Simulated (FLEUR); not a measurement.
# Collinear magnetic orders of ErOF with FLEUR, part 2 of 3

Wanted: the moments of ErOF and the energy of each order that was tried.

FLEUR MaX-R8.1; PBE with U = 6 eV on Er f; all-electron FLAPW, Dirac cores, scalar-relativistic bands.

So far. Step 2 (Run 1 (ferro ++)): After 32 cycles the largest moment stands at 2.97 μB.

**3. Run 2 (antiferro +-)**

Another pattern of signs weighs the neighbour shells otherwise.

Input file inp.xml:

```
<?xml version="1.0" encoding="UTF-8" standalone="no"?>
<fleurInput fleurInputVersion="0.39">
   <comment>
      ErOF
   </comment>
   <calculationSetup>
      <cutoffs Kmax="4.05" Gmax="12.1" GmaxXC="12.1" numbands="0"/>
      <scfLoop itmax="130" minDistance="0.0001" maxIterBroyd="15" imix="Anderson" alpha="0.05" precondParam="0.0" spinf="2.0" sdNocoIR="T"/>
      <coreElectrons ctail="T" frcor="F" kcrel="0" coretail_lmax="0"/>
      <xcFunctional name="pbe" relativisticCorrections="F"/>
      <magnetism jspins="2"/>
      <soc l_soc="F" theta="0.0" phi="0.0" spav="F"/>
      <expertModes spex="0" secvar="F"/>
      <geometryOptimization l_f="F" forcealpha="1.0" forcemix="BFGS" epsdisp="0.00001" epsforce="0.00001"/>
      <ldaU l_linMix="F" mixParam="0.05" spinf="1.0"/>
   </calculationSetup>
   <cell>
      <bzIntegration valenceElectrons="70.0" mode="hist" fermiSmearingEnergy="0.00293995">
         <kPointListSelection listName="default-1"/>
         <xi:include xmlns:xi="http://www.w3.org/2001/XInclude" href="kpts.xml"> </xi:include>
      </bzIntegration>
      <xi:include xmlns:xi="http://www.w3.org/2001/XInclude" href="sym.xml"> </xi:include>
      <bulkLattice scale="1.0">
         <bravaisMatrix>
            <row-1>    3.5373970077248855     2.0423171145844496    11.7449599556820381</row-1>
            <row-2>   -3.5373970077248855     2.0423171145844496    11.7449599556820381</row-2>
            <row-3>    0.0000000000000000    -4.0846342293200779    11.7449599556631412</row-3>
         </bravaisMatrix>
      </bulkLattice>
   </cell>
   <atomSpecies>
      <species name="Erbium (Er3.000" element="Er" atomicNumber="68">
         <mtSphere radius="2.62" gridPoints="867" logIncrement="0.015"/>
         <atomicCutoffs lmax="10" lnonsphr="8"/>
         <electronConfig flipSpins="F">
            <coreConfig>(1s1/2) (2s1/2) (2p1/2) (2p3/2) (3s1/2) (3p1/2) (3p3/2) (4s1/2) (3d3/2) (3d5/2) (4p1/2) (4p3/2) (4d3/2) (4d5/2)</coreConfig>
            <valenceConfig>(5s1/2) (5p1/2) (5p3/2) (6s1/2) (4f5/2) (4f7/2)</valenceConfig>
            <stateOccupation state="(4f5/2)" spinUp="3.0" spinDown="2.1428571428571"/>
            <stateOccupation state="(4f7/2)" spinUp="4.0" spinDown="2.8571428571429"/>
         </electronConfig>
         <energyParameters s="6" p="6" d="5" f="4"/>
         <ldaU l="3" U="6.0" J="0.0" l_amf="F"/>
         <lo type="SCLO" l="0" n="5" eDeriv="0"/>
         <lo type="SCLO" l="1" n="5" eDeriv="0"/>
      </species>
      <species name="Erbium (Er-3.000" element="Er" atomicNumber="68">
         <mtSphere radius="2.62" gridPoints="867" logIncrement="0.015"/>
         <atomicCutoffs lmax="10" lnonsphr="8"/>
         <electronConfig flipSpins="F">
            <coreConfig>(1s1/2) (2s1/2) (2p1/2) (2p3/2) (3s1/2) (3p1/2) (3p3/2) (4s1/2) (3d3/2) (3d5/2) (4p1/2) (4p3/2) (4d3/2) (4d5/2)</coreConfig>
            <valenceConfig>(5s1/2) (5p1/2) (5p3/2) (6s1/2) (4f5/2) (4f7/2)</valenceConfig>
            <stateOccupation state="(4f5/2)" spinUp="2.1428571428571" spinDown="3.0"/>
            <stateOccupation state="(4f7/2)" spinUp="2.8571428571429" spinDown="4.0"/>
         </electronConfig>
         <energyParameters s="6" p="6" d="5" f="4"/>
         <ldaU l="3" U="6.0" J="0.0" l_amf="F"/>
         <lo type="SCLO" l="0" n="5" eDeriv="0"/>
         <lo type="SCLO" l="1" n="5" eDeriv="0"/>
      </species>
      <species name="Oxygen (O)" element="O" atomicNumber="8">
         <mtSphere radius="1.48" gridPoints="489" logIncrement="0.022"/>
         <atomicCutoffs lmax="6" lnonsphr="4"/>
         <electronConfig flipSpins="F">
            <coreConfig>(1s1/2)</coreConfig>
            <valenceConfig>(2s1/2) (2p1/2) (2p3/2)</valenceConfig>
            <stateOccupation state="(2p1/2)" spinUp="0.666667" spinDown="0.666667"/>
            <stateOccupation state="(2p3/2)" spinUp="1.333333" spinDown="1.333333"/>
         </electronConfig>
         <energyParameters s="2" p="2" d="3" f="4"/>
      </species>
      <species name="Fluorine (F)" element="F" atomicNumber="9">
         <mtSphere radius="1.78" gridPoints="589" logIncrement="0.018"/>
         <atomicCutoffs lmax="6" lnonsphr="4"/>
         <electronConfig flipSpins="F">
            <coreConfig>(1s1/2)</coreConfig>
            <valenceConfig>(2s1/2) (2p1/2) (2p3/2)</valenceConfig>
            <stateOccupation state="(2p1/2)" spinUp="0.833333" spinDown="0.833333"/>
            <stateOccupation state="(2p3/2)" spinUp="1.666667" spinDown="1.666667"/>
         </electronConfig>
         <energyParameters s="2" p="2" d="3" f="4"/>
      </species>
   </atomSpecies>
   <atomGroups>
      <atomGroup species="Erbium (Er3.000">
         <relPos label="                   1">-.2586478000 -.2586478000 -.2586478000</relPos>
         <force calculate="T" relaxXYZ="TTT"/>
      </atomGroup>
      <atomGroup species="Erbium (Er-3.000">
         <relPos label="                   2">.2586478000 .2586478000 .2586478000</relPos>
         <force calculate="T" relaxXYZ="TTT"/>
      </atomGroup>
      <atomGroup species="Oxygen (O)">
         <relPos label="                   3">-.3787414200 -.3787414200 -.3787414200</relPos>
         <force calculate="T" relaxXYZ="TTT"/>
      </atomGroup>
      <atomGroup species="Oxygen (O)">
         <relPos label="                   4">.3787414200 .3787414200 .3787414200</relPos>
         <force calculate="T" relaxXYZ="TTT"/>
      </atomGroup>
      <atomGroup species="Fluorine (F)">
         <relPos label="                   5">-.1305470100 -.1305470100 -.1305470100</relPos>
         <force calculate="T" relaxXYZ="TTT"/>
      </atomGroup>
      <atomGroup species="Fluorine (F)">
         <relPos label="                   6">.1305470100 .1305470100 .1305470100</relPos>
         <force calculate="T" relaxXYZ="TTT"/>
      </atomGroup>
   </atomGroups>
   <output dos="F" band="F" slice="F">
      <bandDOS minEnergy="-.5*Htr" maxEnergy="0.5*Htr" sigma="0.015" storeEVData="T"/>
      <plotting iplot="0" polar="F">
         <plot TwoD="T" vec1="  1.0  0.0  0.0" vec2="  0.0  1.0  0.0" vec3="  0.0  0.0  1.0" zero="  0.0  0.0  0.0" file="plot"/>
      </plotting>
      <moessbauerParams electricFieldGradient="F" isomerShift="F" coreHyperfine="F" valenceHyperfine="F"/>
   </output>
</fleurInput>
```

Input file crystal.txt:

```
ErOF
&input film=F cartesian=F /
1.87190988243  1.08074767449  6.21516515160
-1.87190988243  1.08074767449  6.21516515160
0.00000000000  -2.16149534906  6.21516515159
1.8897261246
1.0 1.0 1.0

6
68 0.74135220000  0.74135220000  0.74135220000 : 3.000
68 0.25864780000  0.25864780000  0.25864780000 : -3.000
8 0.62125858000  0.62125858000  0.62125858000
8 0.37874142000  0.37874142000  0.37874142000
9 0.86945299000  0.86945299000  0.86945299000
9 0.13054701000  0.13054701000  0.13054701000

&kpt div1=6 div2=6 div3=6 gamma=T /
```

On the command line:

```bash
OMP_NUM_THREADS=1 inpgen -f crystal.txt > inpgen.log  # inp.xml is then edited as shown
OMP_NUM_THREADS=1 mpirun -n 4 fleur_MPI > fleur.log
```

The log of the run:

```text
[banner, memory and clock lines left out]
Welcome to FLEUR        (www.flapw.de)
      MaX-Release 8.1          (www.max-centre.eu)

 ========== k-point set info ==========
 Selected k-point list: default-1
 k-point list type: mesh
 6 x 6 x 6
 Number of k points: 32

 ------------Calculation Setup---------------------------
 Number of PE/node        :            4
 Number of OMP-threads    :            1
 k-points in parallel     :            4
 pe's per k-point         :            1
 No of k-point loops      :            8
 Eigenvalue solver        :       lapack
 Number of basis functions:          621
 Approximate size of matrices (H+S) per k-point:         0.011 GB
 Iteration:     1   Distance:      50.86979534 me/bohr^3
 Iteration:     2   Distance:      43.50315473 me/bohr^3
 Iteration:     3   Distance:      31.22566649 me/bohr^3
 Iteration:     4   Distance:      87.13172031 me/bohr^3
 Iteration:     5   Distance:      44.27860472 me/bohr^3
 Iteration:     6   Distance:      24.82800278 me/bohr^3
 Iteration:     7   Distance:      24.93931048 me/bohr^3
 Iteration:     8   Distance:      56.37075423 me/bohr^3
 Iteration:     9   Distance:      27.27469223 me/bohr^3
 Invalid elements in DFT+U matrix after mixing:
 Reset of history
 Iteration:    10   Distance:      24.40276174 me/bohr^3
 Iteration:    11   Distance:      17.93867958 me/bohr^3
 Iteration:    12   Distance:      16.22737917 me/bohr^3
 Iteration:    13   Distance:      11.18311069 me/bohr^3
 Iteration:    14   Distance:      10.15210965 me/bohr^3
 Iteration:    15   Distance:       1.98579942 me/bohr^3
 Iteration:    16   Distance:       1.76974393 me/bohr^3
 Iteration:    17   Distance:       0.76205606 me/bohr^3
 Iteration:    18   Distance:       0.57702611 me/bohr^3
 Iteration:    19   Distance:       0.24345025 me/bohr^3
 Iteration:    20   Distance:       0.11792168 me/bohr^3
 Iteration:    21   Distance:       0.12660499 me/bohr^3
 Iteration:    22   Distance:       0.01086294 me/bohr^3
 Iteration:    23   Distance:       0.01074032 me/bohr^3
 Iteration:    24   Distance:       0.00494633 me/bohr^3
 Iteration:    25   Distance:       0.00101407 me/bohr^3
 Iteration:    26   Distance:       0.00088840 me/bohr^3
 Iteration:    27   Distance:       0.00060029 me/bohr^3
 Iteration:    28   Distance:       0.00013568 me/bohr^3
 Iteration:    29   Distance:       0.00005626 me/bohr^3

 ********************************************************************
 Run finished successfully
 Stop message:
   all done
 ********************************************************************

--- out.xml (last complete iteration) ---
<iteration numberForCurrentRun="   29" overallNumber="   29">
         [... left out ...]
         <bandgap value="2.1546189591" units="eV"/>
         <sumValenceSingleParticleEnergies value="-10.5131797345" units="Htr"/>
         <FermiEnergy value="0.2379819457" units="Htr"/>
         <valenceDensity>
            <mtCharges spin="1">
               <mtCharge atomType="1" total="11.4850739" s="1.0718599" p="3.0127316" d="0.3492284" f="7.0269682"/>
               <mtCharge atomType="2" total="8.5170087" s="1.0687863" p="3.0047611" d="0.3315959" f="4.0876720"/>
               <mtCharge atomType="3" total="2.4095798" s="0.7370896" p="1.6696654" d="0.0023705" f="0.0003794"/>
               <mtCharge atomType="4" total="2.4220579" s="0.7368181" p="1.6823594" d="0.0024039" f="0.0003962"/>
               <mtCharge atomType="5" total="3.3502890" s="0.9226844" p="2.4217280" d="0.0046752" f="0.0009543"/>
               <mtCharge atomType="6" total="3.3543284" s="0.9227444" p="2.4257489" d="0.0046286" f="0.0009529"/>
            </mtCharges>
            <mtCharges spin="2">
               <mtCharge atomType="1" total="8.5170087" s="1.0687863" p="3.0047611" d="0.3315959" f="4.0876720"/>
               <mtCharge atomType="2" total="11.4850739" s="1.0718599" p="3.0127316" d="0.3492284" f="7.0269682"/>
               <mtCharge atomType="3" total="2.4220579" s="0.7368181" p="1.6823594" d="0.0024039" f="0.0003962"/>
               <mtCharge atomType="4" total="2.4095798" s="0.7370896" p="1.6696654" d="0.0023705" f="0.0003794"/>
               <mtCharge atomType="5" total="3.3543284" s="0.9227444" p="2.4257489" d="0.0046286" f="0.0009529"/>
               <mtCharge atomType="6" total="3.3502890" s="0.9226844" p="2.4217280" d="0.0046752" f="0.0009543"/>
            </mtCharges>
            <spinDependentCharge spin="1" total="35.0000000" interstitial="3.4616623" mtSpheres="31.5383377"/>
            <spinDependentCharge spin="2" total="35.0000000" interstitial="3.4616623" mtSpheres="31.5383377"/>
            <totalCharge value="70.0000000000"/>
         </valenceDensity>
         [... left out ...]
         <magneticMomentsInMTSpheres units="muBohr">
            <globalMagMoment atomType="1" vec="0.00000   0.00000   2.96807"/>
            <localMagMoment atomType="1" vec="0.00000   0.00000   2.96807"/>
            <globalMagMoment atomType="2" vec="0.00000   0.00000  -2.96807"/>
            <localMagMoment atomType="2" vec="0.00000   0.00000  -2.96807"/>
            <globalMagMoment atomType="3" vec="0.00000   0.00000  -0.01248"/>
            <localMagMoment atomType="3" vec="0.00000   0.00000  -0.01248"/>
            <globalMagMoment atomType="4" vec="0.00000   0.00000   0.01248"/>
            <localMagMoment atomType="4" vec="0.00000   0.00000   0.01248"/>
            <globalMagMoment atomType="5" vec="0.00000   0.00000  -0.00404"/>
            <localMagMoment atomType="5" vec="0.00000   0.00000  -0.00404"/>
            <globalMagMoment atomType="6" vec="0.00000   0.00000   0.00404"/>
            <localMagMoment atomType="6" vec="0.00000   0.00000   0.00404"/>
         </magneticMomentsInMTSpheres>
         [... left out ...]
         <totalEnergy value="   -26550.1588192504" units="Htr">
            <sumOfEigenvalues value="   -16232.5147490342">
               <coreElectrons value="-16222.0015692997"/>
               <valenceElectrons value="-10.5131797345"/>
            </sumOfEigenvalues>
            <densityCoulombPotentialIntegral value="-44723.0868661410"/>
            <densityEffectivePotentialIntegral value="-45502.5243983925"/>
            <chargeDenXCDenIntegral value="-596.6625038197"/>
            <FockExchangeEnergyValence value="0.0000000000"/>
            <FockExchangeEnergyCore value="0.0000000000"/>
         [... left out ...]
            <dftUCorrection value="-2.4375798208"/>
            <tkbTimesEntropy value="0.0000000000"/>
            <freeEnergy value="-26550.1588192504"/>
            <extrapolationTo0K value="-26550.1588192504"/>
         </totalEnergy>
         [... left out ...]
         <ldaUDensityMatrixConvergence>
            <distance spin="1" distance="0.000001"/>
            <distance spin="2" distance="0.000001"/>
         </ldaUDensityMatrixConvergence>
         <densityConvergence units="me/bohr^3">
            <chargeDensity spin="1" distance="0.0000381304"/>
            <chargeDensity spin="2" distance="0.0000381306"/>
            <overallChargeDensity distance="0.0000514826"/>
            <spinDensity distance="0.0000562609"/>
         </densityConvergence>
      </iteration>
```

The job ended after 3.3 min (4 MPI ranks of Intel Xeon Platinum 8259CL at 2.50GHz (Skylake/Cascade Lake), shared host; peak memory 0.54 GiB).

Spin moment in the muffin-tin sphere by atom:

```
atom  spin moment in the muffin-tin sphere (μB)
 Er1                                       2.97
 Er2                                      -2.97
  O3                                      -0.01
  O4                                       0.01
  F5                                       0.00
  F6                                       0.00
```

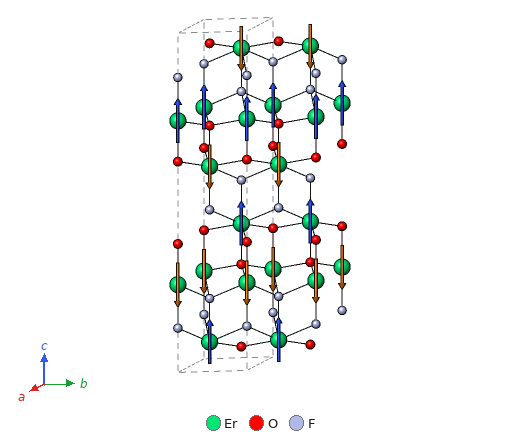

Spin moment in the muffin-tin sphere as arrows, the longest 2.97 μB. Up and down stand for the sign. Arrows give size and sign along the axis of quantisation, drawn up and down the page. The two directions have two colours. 1×2×1 conventional cells are drawn. Some periodic images of atoms are drawn too.

Read from the output:

```yaml
free_energy: -722466.6265 eV
program_s_band_gap_on_this_mesh_in_a_metal_only_a_level_spacing: 2.155 eV
magnetization: 0 μB
final_state: antiferromagnetic
```

It lies 0.204 meV a seeded atom under the first start, and its largest moment is 2.97 μB against 2.97 μB.

**4. The states side by side**

Free energies are divided by the number of seeded atoms.

Orders:

```
       start        final state  typed order kept  energy over the lowest (meV a seeded atom)  largest sphere moment (μB)  net moment (μB a primitive cell)  mesh matched  CPU time (s)
    ferro ++      ferromagnetic               yes                                      0.2039                       2.968                                 6           yes         576.7
antiferro +-  antiferromagnetic               yes                                           0                       2.968                                 0           yes         801.2
```

(Continued in part 3 of 3.)

[Logs and program files are shortened in this print: banners, set-up blocks, solver, clock and traceback lines can be left out without a mark of their own.]

[Logs are printed without paths, hosts, clocks, repeated set-up lines and the standing remarks that a program may print on its own settings, such as how far it seeks lower states.]

[Hosts, paths, dates, database ids (printed as entryN), source tags and the programs' standing remarks are cut or masked in the printed files.]

[Where a cell is said to come from a database of computed structures, the database is the Materials Project.]
